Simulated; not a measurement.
# GaN: how the gap follows the volume

GaN in the hexagonal space group P6₃mc; a = 3.219 Å and c = 5.244 Å. The volume was set and the cell shape and atoms relaxed; bands by Quantum ESPRESSO with PBE. The gap is that between the band edges, searched over the whole zone.

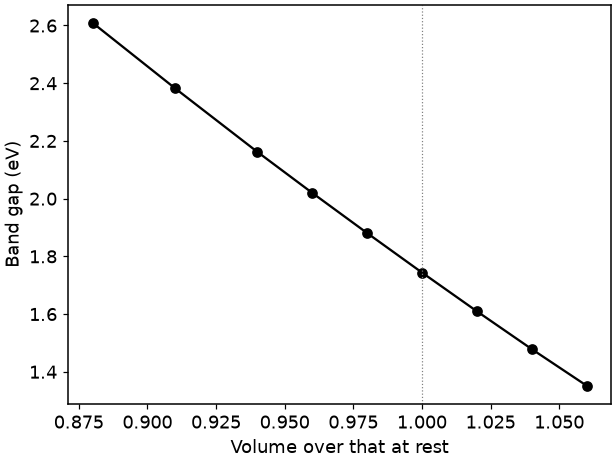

Around the cell at rest the gap narrows as the crystal expands: dE_g/d(ln V) is −6.8 eV, or 39 meV/GPa. The gap is direct, at Γ, at every volume shown. The gap itself is probably too small, as PBE gaps mostly are.

Values given without a source come from calculations.

Wall times in the study that this comes from, which may hold more runs than are used here (Quantum ESPRESSO's pw.x, PBE, GaN, 4 atoms, cutoff 84 Ry), all on 8 MPI ranks of Arm Neoverse V2, shared host:

| run | k-mesh | dense mesh | runs | wall time |
| --- | --- | --- | --- | --- |
| SCF | 6×6×4 | – | 1 | 4.7 s |
| cell relaxation | 9×9×4 | – | 10 | 18 to 46 s each |
| SCF | 9×9×4 | – | 1 | 11 s |
| states at fixed density | 18×18×8 | 18×18×8 | 9 | 18 s to 2.1 min each |
| bands at fixed density | – | – | 18 | 8.3 to 13 s each |

Each time is that of one step. Some steps read the files of earlier runs, which need not all be listed here.

[This study's Quantum ESPRESSO runs used version 7.5.]
